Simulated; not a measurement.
# GaH4C4I3N2: properties at the relaxed cell, part 4 of 4

The task, for GaH4C4I3N2: relax it again with other functionals.

DFT PBE+D3(BJ), scalar-relativistic, plane waves, PAW. Steps at another level of theory say so in their titles or inputs.

## (5) Relaxing with r2SCAN

Input file input.yaml:

```yaml
crystal:
  lattice:
    - [7.1876364516, -0.0358964569, -0.0035080806]
    - [0.3225787049, 9.3768237204, -0.0246082564]
    - [1.7186732049, 4.5453495365, 8.08409872]
  atoms:
    - { symbol: Ga, position: [0.135157934, 0.324877256, 0.343626879] }
    - { symbol: Ga, position: [0.864842066, 0.675122744, 0.656373121] }
    - { symbol: H, position: [0.3650480509, 0.5845366006, 0.3577054037] }
    - { symbol: H, position: [0.6349519491, 0.4154633994, 0.6422945963] }
    - { symbol: H, position: [0.4175905824, 0.8916531721, 0.1909014359] }
    - { symbol: H, position: [0.5824094176, 0.1083468279, 0.8090985641] }
    - { symbol: H, position: [0.0517909164, 0.9011919486, 0.8917861345] }
    - { symbol: H, position: [0.9482090836, 0.0988080514, 0.1082138655] }
    - { symbol: H, position: [-0.0103042326, 0.596576483, 0.0633238705] }
    - { symbol: H, position: [1.0103042326, 0.403423517, 0.9366761295] }
    - { symbol: C, position: [0.2955220976, 0.6566003338, 0.2532191562] }
    - { symbol: C, position: [0.7044779024, 0.3433996662, 0.7467808438] }
    - { symbol: C, position: [0.3237353375, 0.8261264247, 0.1598171442] }
    - { symbol: C, position: [0.6762646625, 0.1738735753, 0.8401828558] }
    - { symbol: C, position: [0.1224126398, 0.8317065422, 0.9961773164] }
    - { symbol: C, position: [0.8775873602, 0.1682934578, 0.0038226836] }
    - { symbol: C, position: [0.0890037081, 0.6627779212, 0.0889072646] }
    - { symbol: C, position: [0.9109962919, 0.3372220788, 0.9110927354] }
    - { symbol: I, position: [0.3425629692, 0.2468587401, 0.1466951313] }
    - { symbol: I, position: [0.6574370308, 0.7531412599, 0.8533048687] }
    - { symbol: I, position: [0.2383001376, 0.2389984742, 0.6160728688] }
    - { symbol: I, position: [0.7616998624, 0.7610015258, 0.3839271312] }
    - { symbol: I, position: [0.7848662901, 0.2697881344, 0.3663935741] }
    - { symbol: I, position: [0.2151337099, 0.7302118656, 0.6336064259] }
    - { symbol: "N", position: [0.1776515397, 0.5763397936, 0.2162240563] }
    - { symbol: "N", position: [0.8223484603, 0.4236602064, 0.7837759437] }
    - { symbol: "N", position: [0.239409594, 0.9141189679, 0.0306332724] }
    - { symbol: "N", position: [0.760590406, 0.0858810321, 0.9693667276] }
basis:
  ecutwfc: 500
kpoints:
  mp_grid: { grid: [4, 4, 4] }
hamiltonian:
  xc: r2scan
scf:
  occupations: { method: gaussian, width: 0.02 }
output:
  forces: true
  stress: true
  eigenvalues: true
  write_density: true
  write_potential: true
  elf: true
  volumetric_format: npy
relax:
  adjacent_minimum: "off"
  f_tol: 0.005
  max_steps: 50
  cell: { stress_tol: 0.05 }
```

Command:

```
$ dft run input.yaml --threads 8 --pin off --max-ram 22528MiB --backend cpu --events-out ev --progress --plain --runs-dir out
```

Standard output:

```text
Warning: RAYON_NUM_THREADS=8 ignored (pool sized by the plan → 8); use --threads N
[... 2 set-up lines as earlier in the session ...]
Pseudopotential: Ga, paw, valence charge 13, recommended cutoff 500 eV (meta_gga), Ga.paw
Pseudopotential: H, paw, valence charge 1, recommended cutoff 500 eV (meta_gga), H.paw
Pseudopotential: C, paw, valence charge 4, recommended cutoff 500 eV (meta_gga), C.paw
Pseudopotential: I, paw, valence charge 17, recommended cutoff 500 eV (meta_gga), I.paw
Pseudopotential: N, paw, valence charge 5, recommended cutoff 500 eV (meta_gga), N.paw
Functional definition: r2SCAN
  parameter k0 = 0.174
  parameter k1 = 0.065
  parameter a1 = 4.9479
  exchange = r2scan_x(k0 = k0, k1 = k1, a1 = a1)
  correlation = r2scan_c
Crystal: 28 atoms, lattice volume = 545.796 Å³
Basis set: ecut = 500 eV, 13839 PW (Γ), exchange–correlation on 216×288×288 points (64 copies of the dense FFT grid, shifted against one another)
Bands: 122, of which v1, the nominal top of the filled ones, is band 94 counted from 1 (93 counted from 0)
[... 2 set-up lines as earlier in the session ...]
k-points: 36 of 64
[... 6 set-up lines as earlier in the session ...]
PAW frozen core: Ga, regenerated for the run's functional (the file was generated under x = pbe(κ = 0.804, μ = 0.2195149727645171), c = pbe(β = 0.06672455060314922))
PAW frozen core: C, regenerated for the run's functional (the file was generated under x = pbe(κ = 0.804, μ = 0.2195149727645171), c = pbe(β = 0.06672455060314922))
PAW frozen core: I, regenerated for the run's functional (the file was generated under x = pbe(κ = 0.804, μ = 0.2195149727645171), c = pbe(β = 0.06672455060314922))
PAW frozen core: N, regenerated for the run's functional (the file was generated under x = pbe(κ = 0.804, μ = 0.2195149727645171), c = pbe(β = 0.06672455060314922))
PAW one-centre angular grid: Ga, 590 points (default); XC on 160 Gauss nodes
PAW one-centre angular grid: H, 302 points (default); XC on 160 Gauss nodes
PAW one-centre angular grid: C, 302 points (default); XC on 239 of its mesh's 2573 points in the sphere
PAW one-centre angular grid: I, 590 points (default); XC on 160 Gauss nodes
PAW one-centre angular grid: N, 302 points (default); XC on 160 Gauss nodes
[... 2 set-up lines as earlier in the session ...]
Functional: x = r2scan, c = r2scan; τ floored in thin density (d = 2e-4 eV/Å³)
SCF iter   1: F=—  HF=-56433.549705 eV  |F-HF|=—  |Δ(HF+E_count)|=         —  Δρ=6.46e-3  dr2=2.36e-1  dr2_τ=2.13e0  ethr=1.77e-3  ⟨swp⟩=7.0  Hψ=19734  notcnv=0  defer=317
preconditioner: auto → Resta (q_TF=auto, 2.284 Å⁻¹)  ε∞=2.6  [insulator: Δε(μ)=2.639 eV  Ē_g=13.992 eV  σ=0.020 eV  W_gap=1.00  n_scr=110 (ndim 8)  ℏωp=17.7 eV  f_vac=0.159  D(μ)=0.00/eV (n_scr^D=0)  ε∞_Penn≈2.6]
SCF iter   2: F=—  HF=-56433.425450 eV  |F-HF|=—  |Δ(HF+E_count)|=   1.24e-1  Δρ=3.38e-3  dr2=3.68e-2  dr2_τ=5.62e-3  ethr=1.25e-4  ⟨swp⟩=3.0  Hψ=7812  notcnv=0  defer=792
SCF iter   3: F=—  HF=-56433.420729 eV  |F-HF|=—  |Δ(HF+E_count)|=   4.72e-3  Δρ=1.58e-3  dr2=7.30e-3  dr2_τ=8.94e-4  ethr=1.96e-5  ⟨swp⟩=2.0  Hψ=6120  notcnv=0  defer=792
SCF iter   4: F=—  HF=-56433.420667 eV  |F-HF|=—  |Δ(HF+E_count)|=   6.17e-5  Δρ=3.41e-4  dr2=4.68e-4  dr2_τ=7.95e-5  ethr=3.88e-6  ⟨swp⟩=2.0  Hψ=6053  notcnv=0  defer=792
SCF iter   5: F=—  HF=-56433.420772 eV  |F-HF|=—  |Δ(HF+E_count)|=   1.05e-4  Δρ=1.18e-4  dr2=7.61e-5  dr2_τ=1.34e-5  ethr=2.49e-7  ⟨swp⟩=2.0  Hψ=5657  notcnv=0  defer=792
SCF iter   6: F=—  HF=-56433.420787 eV  |F-HF|=—  |Δ(HF+E_count)|=   1.56e-5  Δρ=3.74e-5  dr2=8.35e-6  dr2_τ=6.52e-7  ethr=4.05e-8  ⟨swp⟩=2.0  Hψ=5852  notcnv=0  defer=792
SCF iter   7: F=—  HF=-56433.420793 eV  |F-HF|=—  |Δ(HF+E_count)|=   5.46e-6  Δρ=1.57e-5  dr2=1.60e-6  dr2_τ=8.95e-8  ethr=4.44e-9  ⟨swp⟩=2.0  Hψ=5832  notcnv=0  defer=792
SCF iter   8: F=—  HF=-56433.420793 eV  |F-HF|=—  |Δ(HF+E_count)|=   3.27e-7  Δρ=4.57e-6  dr2=1.32e-7  dr2_τ=1.09e-8  ethr=8.51e-10  ⟨swp⟩=2.0  Hψ=5760  notcnv=0  defer=792
SCF iter   9: F=-56433.420793 eV  HF=-56433.420793 eV  |F-HF|=1.39e-8  |Δ(HF+E_count)|=   1.14e-7  Δρ=1.55e-6  dr2=1.51e-8  dr2_τ=6.14e-10  ethr=5.32e-11  ⟨swp⟩=19.8  Hψ=39300  notcnv=0
SCF 1 converged in 9 iterations: F = -56433.420793 eV  dr2 = 1.51e-8
relax step   1: F+E_penalty+E_count = -56433.42079339 eV  Δ(F+E_penalty+E_count) = +0.000e0 eV  max|allowed force component| = 3.260e-1 eV/Å  Δτ_max = 0.0000 Å  P = -0.617 GPa  Ω = 545.796 Å³  (9 SCF iters, dr2 threshold 1.00e-7 eV, accepted)
[... from here on, the SCF cycles and remarks between the steps are left out ...]
relax step   2: F+E_penalty+E_count = -56433.49227425 eV  Δ(F+E_penalty+E_count) = -7.148e-2 eV  max|allowed force component| = 2.132e-1 eV/Å  Δτ_max = 0.1510 Å  P = +0.111 GPa  Ω = 584.407 Å³  energy of the carried Pulay correction = -8.625e-3 eV  (7 SCF iters, dr2 threshold 2.80e-6 eV, accepted)
relax step   3: F+E_penalty+E_count = -56433.50341460 eV  Δ(F+E_penalty+E_count) = -1.114e-2 eV  max|allowed force component| = 3.324e-2 eV/Å  Δτ_max = 0.0605 Å  P = -0.014 GPa  Ω = 582.609 Å³  energy of the carried Pulay correction = -8.237e-3 eV  (6 SCF iters, dr2 threshold 2.80e-6 eV, accepted)
relax step   4: F+E_penalty+E_count = -56433.50474654 eV  Δ(F+E_penalty+E_count) = -1.332e-3 eV  max|allowed force component| = 2.495e-2 eV/Å  Δτ_max = 0.0341 Å  P = -0.035 GPa  Ω = 581.458 Å³  energy of the carried Pulay correction = -7.987e-3 eV  (8 SCF iters, dr2 threshold 6.91e-8 eV, accepted)
relax step   5: F+E_penalty+E_count = -56433.41994798 eV  Δ(F+E_penalty+E_count) = +8.480e-2 eV  max|allowed force component| = 9.437e-1 eV/Å  Δτ_max = 0.0422 Å  P = +0.014 GPa  Ω = 582.707 Å³  energy of the carried Pulay correction = -8.258e-3 eV  (8 SCF iters, dr2 threshold 3.89e-8 eV, rejected (line search))
relax step   6: F+E_penalty+E_count = -56433.50565025 eV  Δ(F+E_penalty+E_count) = -9.037e-4 eV  max|allowed force component| = 1.416e-2 eV/Å  Δτ_max = 0.0161 Å  P = -0.002 GPa  Ω = 581.655 Å³  energy of the carried Pulay correction = -8.030e-3 eV  (11 SCF iters, accepted)
relax step   7: F+E_penalty+E_count = -56433.48713827 eV  Δ(F+E_penalty+E_count) = +1.851e-2 eV  max|allowed force component| = 4.151e-1 eV/Å  Δτ_max = 0.0308 Å  P = -0.042 GPa  Ω = 580.235 Å³  energy of the carried Pulay correction = -7.722e-3 eV  (9 SCF iters, dr2 threshold 1.25e-8 eV, rejected (line search))
relax step   8: F+E_penalty+E_count = -56433.50605775 eV  Δ(F+E_penalty+E_count) = -4.075e-4 eV  max|allowed force component| = 9.016e-3 eV/Å  Δτ_max = 0.0148 Å  P = +0.007 GPa  Ω = 581.614 Å³  energy of the carried Pulay correction = -8.021e-3 eV  (10 SCF iters, accepted)
relax step   9: F+E_penalty+E_count = -56433.50635128 eV  Δ(F+E_penalty+E_count) = -2.935e-4 eV  max|allowed force component| = 1.707e-2 eV/Å  Δτ_max = 0.0180 Å  P = +0.006 GPa  Ω = 581.583 Å³  energy of the carried Pulay correction = -8.014e-3 eV  (8 SCF iters, dr2 threshold 5.08e-9 eV, accepted)
relax step  10: F+E_penalty+E_count = -56433.50645898 eV  Δ(F+E_penalty+E_count) = -1.077e-4 eV  max|allowed force component| = 1.048e-2 eV/Å  Δτ_max = 0.0197 Å  P = +0.002 GPa  Ω = 581.888 Å³  energy of the carried Pulay correction = -8.081e-3 eV  (8 SCF iters, dr2 threshold 1.82e-8 eV, accepted)
relax step  11: F+E_penalty+E_count = -56433.50643920 eV  Δ(F+E_penalty+E_count) = +1.978e-5 eV  max|allowed force component| = 5.233e-3 eV/Å  Δτ_max = 0.0069 Å  P = -0.000 GPa  Ω = 582.207 Å³  energy of the carried Pulay correction = -8.150e-3 eV  (8 SCF iters, dr2 threshold 6.86e-9 eV, accepted)
relax step  12: F+E_penalty+E_count = -56433.50634183 eV  Δ(F+E_penalty+E_count) = +9.737e-5 eV  max|allowed force component| = 6.402e-3 eV/Å  Δτ_max = 0.0071 Å  P = -0.003 GPa  Ω = 582.514 Å³  energy of the carried Pulay correction = -8.216e-3 eV  (8 SCF iters, dr2 threshold 1.71e-9 eV, rejected (line search))
relax step  13: F+E_penalty+E_count = -56433.50642047 eV  Δ(F+E_penalty+E_count) = +1.873e-5 eV  max|allowed force component| = 2.186e-3 eV/Å  Δτ_max = 0.0022 Å  P = -0.001 GPa  Ω = 582.392 Å³  energy of the carried Pulay correction = -8.190e-3 eV  (8 SCF iters, accepted)
relax step  14: F+E_penalty+E_count = -56433.51586134 eV  Δ(F+E_penalty+E_count) = -9.441e-3 eV  max|allowed force component| = 2.144e-3 eV/Å  Δτ_max = 0.0000 Å  P = +0.009 GPa  Ω = 582.392 Å³  stress off target by 1.46e-2 GPa  SCF on the basis re-selected at this cell (its energy is not comparable with the rows above)  (8 SCF iters)
basis re-selected at this cell: Δ(F+E_penalty+E_count) = -9.441e-3 eV, ΔP = +0.010 GPa vs the last step (what re-selecting the basis moved, of the pressure what is left beyond the Pulay correction that the steps carried, after the strain that the cell walked since its last selection, with what the two solves' SCF thresholds leave and, on support functions, any second-order correction that the steps lacked; it is no measure of the basis error at this ecutwfc). This SCF's stress stands 1.46e-2 GPa from its target on what of the cell is left free (relax.cell.stress_tol is 5.00e-2 GPa) and its largest allowed force component is 2.14e-3 eV/Å (relax.f_tol is 5.00e-3 eV/Å): within both
SCF converged after 8 iterations
Free energy (F): -56433.515861 eV
Harris-Foulkes:  -56433.515861 eV  (|F-HF|=2.91e-11)
Internal energy: -56433.515861 eV  (E = F + TS)
E sigma→0 (E₀):  -56433.515861 eV
Fermi energy:    2.767728 eV
--- Per-component energies (eV) ---
  E_band       = -3377.893762
  E_kinetic    = 2711.058360
  E_local      = -23685.127338  (includes V_loc(G=0)·N_el)
  E_nonlocal   = 730.163972
  E_hartree    = 11112.706821
  E_xc         = -1524.824398
  E_vxc        = -1905.043919  (∫ρ·V_xc dr)
  E_paw        = -34375.133320  (= ΣΔE_a)
  E_vpaw       = -3567.186870  (= ΣTr[D̂ρ^β])
  E_aug_tail   = -0.004054  (compensation charges beyond the density's cutoff)
  E_vtau       = 112.831625  (kinetic-family band-sum trace: ∫τ·v_τ [+ j·A + Jᵃ·Aᵃ] dr)
  E_ewald      = -11401.171635
  E_core_change = -1.184270  (= ΣΔE_core)
  E_smearing   = -0.000000  (= −TS)
  E_closure    = 0.000000  (closes the sum)
  Σ components = -56433.515861   (vs F -56433.515861, Δ=0.00e0)
--- Forces (eV/Å), atoms counted from 1 ---
  atom   1  Ga    -0.00022823     0.00151309    -0.00021872
  atom   2  Ga     0.00022823    -0.00151309     0.00021872
  atom   3  H     -0.00085307     0.00022624    -0.00055331
  atom   4  H      0.00085307    -0.00022624     0.00055331
  atom   5  H     -0.00112685    -0.00047980    -0.00080229
  atom   6  H      0.00112685     0.00047980     0.00080229
  atom   7  H      0.00066030    -0.00012504     0.00079572
  atom   8  H     -0.00066030     0.00012504    -0.00079572
  atom   9  H      0.00043857     0.00074619    -0.00002647
  atom  10  H     -0.00043857    -0.00074619     0.00002647
  atom  11  C      0.00038538    -0.00101001     0.00214381
  atom  12  C     -0.00038538     0.00101001    -0.00214381
  atom  13  C      0.00159239     0.00006490     0.00197341
  atom  14  C     -0.00159239    -0.00006490    -0.00197341
  atom  15  C     -0.00058938     0.00071445    -0.00002020
  atom  16  C      0.00058938    -0.00071445     0.00002020
  atom  17  C     -0.00055903    -0.00132025     0.00101961
  atom  18  C      0.00055903     0.00132025    -0.00101961
  atom  19  I     -0.00001653    -0.00026553    -0.00000973
  atom  20  I      0.00001653     0.00026553     0.00000973
  atom  21  I      0.00015528     0.00011029    -0.00013989
  atom  22  I     -0.00015528    -0.00011029     0.00013989
  atom  23  I      0.00064841    -0.00010397    -0.00016267
  atom  24  I     -0.00064841     0.00010397     0.00016267
  atom  25  N      0.00057061     0.00077876    -0.00136163
  atom  26  N     -0.00057061    -0.00077876     0.00136163
  atom  27  N     -0.00071401    -0.00031174    -0.00191856
  atom  28  N      0.00071401     0.00031174     0.00191856
  max |Σ_I F_I| component: 0.00e0 eV/Å
--- Stress (GPa, compression-positive) ---
        0.007002       0.001196      -0.001170
        0.001196       0.006932       0.002496
       -0.001170       0.002496       0.013663
  P = ⅓ Tr σ = 0.0092 GPa (0.092 kbar)
--- Band table (eV; the first three rows and the last of 36) ---
  k-point 0: bands = ["-42.9964", "-42.9964", "-42.9329", "-42.9329", "-42.9280", "-42.9280", "-42.8914", "-42.8914", "-42.8780", "-42.8780", "-42.8254", "-42.8254", "-42.8224", "-42.8224", "-42.8126", "-42.8126", "-42.8097", "-42.8097", "-42.7667", "-42.7667", "-42.7661", "-42.7661", "-42.6570", "-42.6570", "-42.6567", "-42.6567", "-42.6460", "-42.6460", "-42.6458", "-42.6457", "-19.5394", "-19.5306", "-17.4709", "-17.4428", "-13.7572", "-13.7378", "-13.1953", "-13.1930", "-13.1870", "-13.1867", "-13.1800", "-13.1793", "-13.0600", "-13.0599", "-13.0585", "-13.0569", "-10.6948", "-10.5644", "-10.5568", "-10.5185", "-10.3787", "-10.1585", "-9.7816", "-9.7688", "-9.6900", "-9.6600", "-7.1944", "-7.1577", "-6.7276", "-6.7072", "-5.6246", "-5.4785", "-4.5637", "-4.5221", "-4.4213", "-4.3238", "-4.2206", "-4.0935", "-2.9969", "-2.9593", "-2.2476", "-2.0662", "-1.8740", "-1.7998", "-0.8680", "-0.8014", "-0.5768", "-0.5216", "-0.3284", "-0.2441", "0.2546", "0.2649", "0.4617", "0.6449", "0.7564", "0.7902", "0.9051", "0.9614", "1.0592", "1.0618", "1.1568", "1.1870", "1.2875", "1.3326", "4.1636", "4.2264", "5.2142", "5.2547", "5.2947", "5.5293", "7.1541", "7.3365", "7.7168", "7.9045", "7.9070", "7.9555", "8.0010", "8.6639", "8.6745", "8.7684", "9.0280", "9.2102", "9.2968", "9.3851", "9.6155", "9.7580", "9.8698", "9.9329", "10.0208", "10.2593", "10.2657", "10.4646"]
[... 3 lines left out ...]
--- Relaxed structure (13 steps of the walk, 10 accepted, 1 SCFs on fresh bases) ---
  F+E_penalty+E_count = -56433.51586134 eV   max|allowed force component| = 2.144e-3 eV/Å   (the final SCF, on the basis selected at the relaxed cell)
  cell:  # Å, volume = 582.3925 Å³
    - [7.3518939854097445, 0.014056518525490651, -0.016378460364616987]
    - [0.3961830989206886, 9.578854913698308, 4.2383729282693267e-5]
    - [1.775808066176261, 4.676540586203453, 8.267099796788004]
  atoms:
    - { symbol: Ga, position: [0.1378840627043385, 0.33503163769912325, 0.337415561072673] }
    - { symbol: Ga, position: [0.8621159372956615, 0.6649683623008775, 0.6625844389273271] }
    - { symbol: H, position: [0.3639343659736331, 0.5837655104632264, 0.35245850024461794] }
    - { symbol: H, position: [0.6360656340263671, 0.41623448953677383, 0.647541499755382] }
    - { symbol: H, position: [0.41725894279515735, 0.8828288655609514, 0.18961228468956937] }
    - { symbol: H, position: [0.5827410572048426, 0.11717113443904886, 0.8103877153104304] }
    - { symbol: H, position: [0.06294191343199937, 0.8999643223244562, 0.8955834090631531] }
    - { symbol: H, position: [0.9370580865680006, 0.100035677675544, 0.10441659093684678] }
    - { symbol: H, position: [0.0033987532181626746, 0.6029221279135848, 0.060790280629673385] }
    - { symbol: H, position: [0.9966012467818371, 0.39707787208641543, 0.9392097193703265] }
    - { symbol: C, position: [0.29723177784993515, 0.6553303747435723, 0.2500730243989025] }
    - { symbol: C, position: [0.7027682221500647, 0.3446696252564281, 0.7499269756010977] }
    - { symbol: C, position: [0.3257086443384373, 0.8208774407917696, 0.1589127514340227] }
    - { symbol: C, position: [0.6742913556615626, 0.17912255920823106, 0.8410872485659769] }
    - { symbol: C, position: [0.1308631878524103, 0.8305950483875446, 0.9977975947079638] }
    - { symbol: C, position: [0.86913681214759, 0.16940495161245592, 0.00220240529203581] }
    - { symbol: C, position: [0.09829918703263141, 0.6656147314454336, 0.087650611644176] }
    - { symbol: C, position: [0.901700812967368, 0.33438526855456663, 0.9123493883558239] }
    - { symbol: I, position: [0.3367090653045647, 0.249279354346787, 0.15206977747716718] }
    - { symbol: I, position: [0.6632909346954354, 0.7507206456532134, 0.8479302225228327] }
    - { symbol: I, position: [0.2338590282032562, 0.24325089757405094, 0.6061100603255596] }
    - { symbol: I, position: [0.7661409717967437, 0.7567491024259496, 0.3938899396744402] }
    - { symbol: I, position: [0.7966006007969818, 0.2867693054301632, 0.3589094126269298] }
    - { symbol: I, position: [0.2033993992030183, 0.713230694569837, 0.64109058737307] }
    - { symbol: N, position: [0.18274080934063497, 0.5788989619281207, 0.21328960341030836] }
    - { symbol: N, position: [0.8172591906593651, 0.4211010380718795, 0.7867103965896917] }
    - { symbol: N, position: [0.24401464396832773, 0.9088251889644159, 0.032689609281658163] }
    - { symbol: N, position: [0.7559853560316723, 0.09117481103558456, 0.967310390718342] }
```

Wall time 13 min (8 threads of Arm Neoverse V2, shared host); peak memory 6.4 GiB.

Step by step:

| step | energy from step 1 (eV/cell) | largest force component (eV/Å) | pressure (GPa) | volume (Å³) |
| --- | --- | --- | --- | --- |
| 1 | 0.0000 | 0.3260 | -0.62 | 545.80 |
| 2 | -0.0715 | 0.2132 | 0.11 | 584.41 |
| 3 | -0.0826 | 0.0332 | -0.01 | 582.61 |
| 4 | -0.0840 | 0.0249 | -0.03 | 581.46 |
| 5 | 0.0008 | 0.9437 | 0.01 | 582.71 |
| 6 | -0.0849 | 0.0142 | 0.00 | 581.65 |
| 7 | -0.0663 | 0.4151 | -0.04 | 580.24 |
| 8 | -0.0853 | 0.0090 | 0.01 | 581.61 |
| 9 | -0.0856 | 0.0171 | 0.01 | 581.58 |
| 10 | -0.0857 | 0.0105 | 0.00 | 581.89 |
| 11 | -0.0856 | 0.0052 | 0.00 | 582.21 |
| 12 | -0.0855 | 0.0064 | 0.00 | 582.51 |
| 13 | -0.0856 | 0.0022 | 0.00 | 582.39 |
| 14 | -0.0951 | 0.0021 | 0.01 | 582.39 |

Step 1 is the start. Step 14 repeats the geometry before it on a plane-wave basis chosen anew for that cell, so its energy need not be comparable with the rows above. Steps 5, 7, 12 were tried and not accepted.

|  | before | after | change |
| --- | --- | --- | --- |
| a (Å) | 7.188 | 7.352 | +2.3 % |
| b (Å) | 9.382 | 9.587 | +2.2 % |
| c (Å) | 9.432 | 9.663 | +2.4 % |
| α (°) | 60.95 | 60.58 | -0.6 % |
| β (°) | 79.67 | 79.47 | -0.2 % |
| γ (°) | 88.32 | 87.52 | -0.9 % |
| volume (Å³/atom) | 19.49 | 20.80 | +6.7 % |
| shortest distance (Å) | 1.089 | 1.082 | -0.7 % |
| space group (0.01 Å) | P-1 | P-1 | same |

Forces and stress were held to the start's 2 operations: a distortion of lower symmetry was not tested.

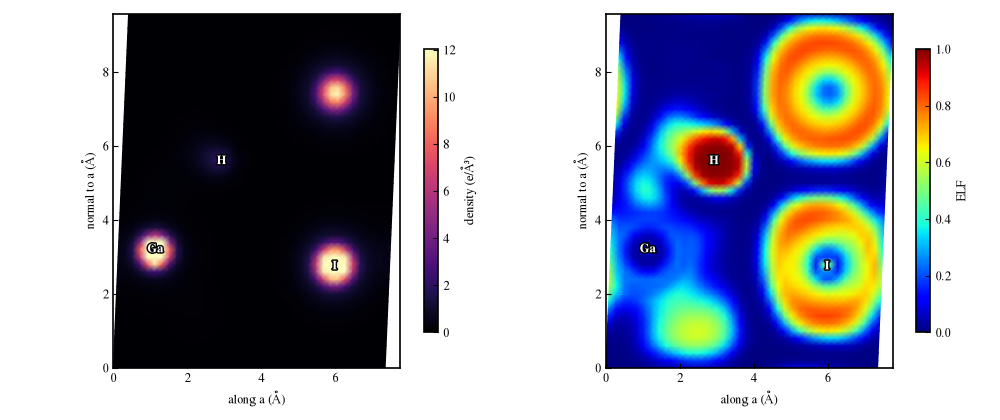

Density (left) and ELF (right) in a lattice plane of the grid's cell (edges 7.35 and 9.59 Å, at 0.352 of the third edge), which holds Ga and H and I. Only atoms in the plane are labelled; the density scale stops at 12.03 e/Å³. Both are smooth fields of the valence electrons: close to the nuclei they are not physical.

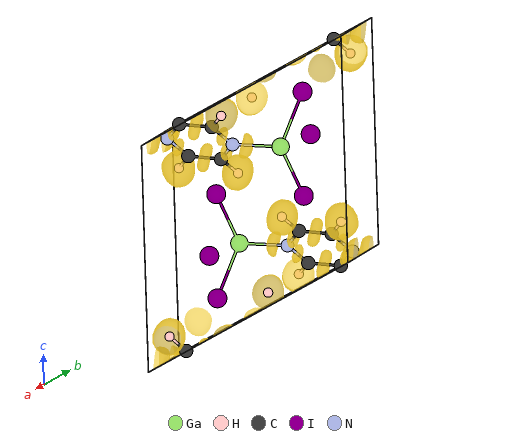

Surface of ELF = 0.85, drawn in one cell.

Outside the cores ELF peaks at 1.00 at H; 0.96 beside N, off the lines to its neighbours, 0.8 Å from N; 0.94 on the C–C line, 0.7 Å from C.

## (6) Relaxed cells side by side

Lengths are those of the vectors of the cell that was run.

| functional | a (Å) | b (Å) | c (Å) | volume (Å³/atom) | against the listed cell | gap on the mesh (eV) |
| --- | --- | --- | --- | --- | --- | --- |
| PBE+D3(BJ) | 7.188 | 9.382 | 9.432 | 19.49 | -0.4 % | 2.18 |
| PBEsol | 7.246 | 9.660 | 9.575 | 20.42 | +4.4 % | 2.19 |
| PBE | 7.814 | 10.570 | 10.308 | 25.12 | +28.4 % | 2.27 |
| LDA | 6.948 | 9.137 | 9.071 | 17.65 | -9.8 % | 2.01 |
| r2SCAN | 7.352 | 9.587 | 9.663 | 20.80 | +6.3 % | 2.56 |

## (7) What this shows

This closing draws on all 4 parts.

The volumes rise in the order LDA, PBE+D3(BJ), PBEsol, r2SCAN, PBE, over 42.3 %. PBE+D3(BJ) comes nearest to the reported cell (-0.4 %), which holds thermal expansion that these runs lack. These runs have no spin-orbit coupling; with I it would split and shift bands.
